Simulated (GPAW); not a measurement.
The P K edge of atom 4 in CaCd2P2 (P-3m1), with 3 Cd at 2.62 Å, 1 Cd at 2.79 Å and 3 Ca at 2.99 Å (7-fold, site symmetry 3m), was computed in 2 ways: full core hole (charged cell) and no core hole. Program and functional: GPAW, LDA, Gaussian full width 0.9 eV up to 4 eV, rising linearly to 3.5 eV at 25 eV; cells of 5 and 15 atoms (the run without a hole in the smaller).

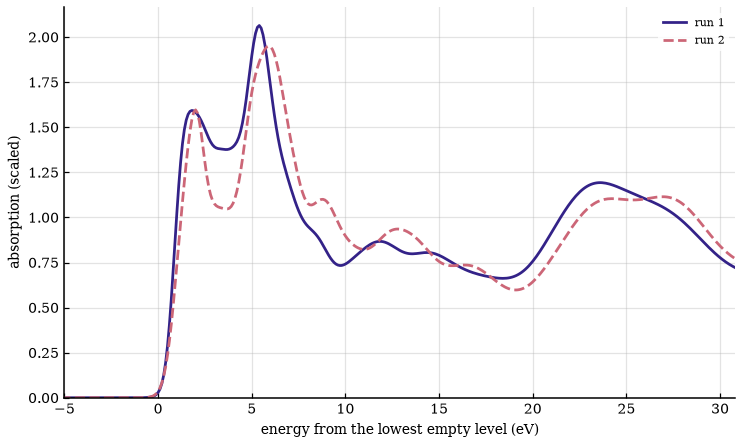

Each run is counted from its own lowest empty level or Fermi level and scaled to a mean of 1 over its first 20 eV.

Q: Which run is which?

Run 1: full core hole (charged cell) (area from −2 to 6 eV 8.2, main maxima 1.8 eV (1.59), 5.4 eV (2.06), 11.8 eV (0.87) and 23.6 eV (1.19)). Run 2: no core hole (area from −2 to 6 eV 7.1, main maxima 2.0 eV (1.60), 5.9 eV (1.95), 8.8 eV (1.10) and 12.8 eV (0.94)). With each curve scaled to its own mean, the area from −2 to 6 eV with the hole is 8.2 against 7.1, and the centre of weight from −1 to 20 eV moves by -0.2 eV: the hole pulls the absorber's empty states down.

Measured cost of the runs behind these results (GPAW, LDA, CaCd2P2, cutoff 430 eV), all on 4 MPI ranks of Arm Neoverse V2, shared host:

| run | atoms | k-mesh | spectrum's k-mesh | empty bands | core hole | wall time |
| --- | --- | --- | --- | --- | --- | --- |
| SCF | 5 | 7×7×4 | – | – | – | 21 s |
| core-level spectrum | 5 | 7×7×4 | 6×6×3 | 69 | – | 54 s |
| core-level spectrum | 15 | 3×3×3 | 4×4×4 | 201 | FCH | 10 min |

[Hosts, paths, dates, database ids (printed as entryN), source tags and the programs' standing remarks are cut or masked in the printed files.]

[Lists of maxima count a maximum above −3 eV only where it reaches 4 % of the highest in the window and stands out from its surroundings by 2 % of it (1.5 % where it reaches 55 %); shoulders and weaker maxima are passed over, and of the rest the first, up to two pre-edge ones and the few strongest are named.]
